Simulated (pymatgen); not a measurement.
# Site occupancy in a powder pattern: In for Fe in YFe₂O₄

YFe₂O₄, tetragonal, space group I4₁/a (No. 88), with a = 5.752 Å and c = 10.080 Å (computed by DFT). Kinematic patterns for neutrons of 2.0775 Å, with 30 % of the Fe atoms replaced at random by In. Each pattern is scaled to its strongest line.

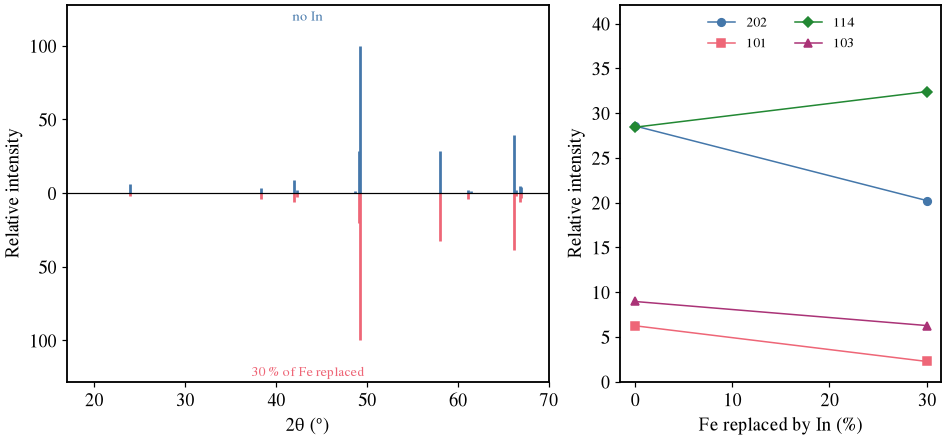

(202) at 49.15° changes most, from 29 % of the strongest line to 20 %. For neutrons Fe has a scattering length of 9.4 fm and In one of 4.1 fm, so the site's average goes to 7.8 fm. The cell was kept fixed, so the lines stay where they are; in a real solid solution the lattice constants would change too and shift them. The structure is taken as given: this run doesn't tell whether it is the form that the compound takes at room conditions.

Wall times of the underlying runs (pymatgen, neutron powder pattern, YFe2O4): 2 runs, 1 to 1.1 s each, on 1 thread of AMD EPYC 9R45 (Zen 5), shared host.
